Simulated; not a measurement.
# Spin-resolved density of states of MnO₂

MnO₂, trigonal, space group P3̄m1 (No. 164); a = 2.857 Å and c = 4.601 Å. Calculated with the LDA+U functional (a plane-wave cutoff of 420 eV and 12 × 12 × 6 k-points); the density of states was taken on 18 × 18 × 10 k-points. An effective U acts on Mn d (3.9 eV). Moments: Mn 2.7 μB, on a single atom of the cell; whether another order lies lower isn't shown here.

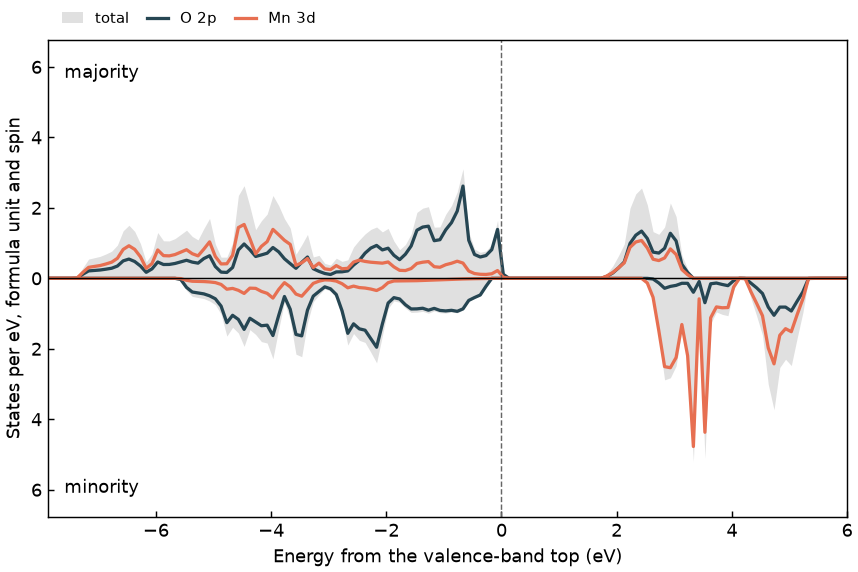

Filled majority states outnumber filled minority ones by 3.00 per formula unit: that is the net spin moment in μB. The gap is 1.8 eV wide, both spins counted. Averaged over filled and empty states, the Mn 3d states of the two spins are centred at −3.4 and 2.0 eV, an exchange splitting of 5.4 eV, to which U adds.

Whether MnO₂ takes this structure at room conditions isn't tested here.

Measured cost: 18 s on 2 threads of Arm Neoverse V2, shared host (SCF, fields at the nuclei and DOS, LDA+U, spin-polarised, MnO2, 3 atoms, k-mesh 12×12×6, cutoff 420 eV, dense mesh 18×18×10).
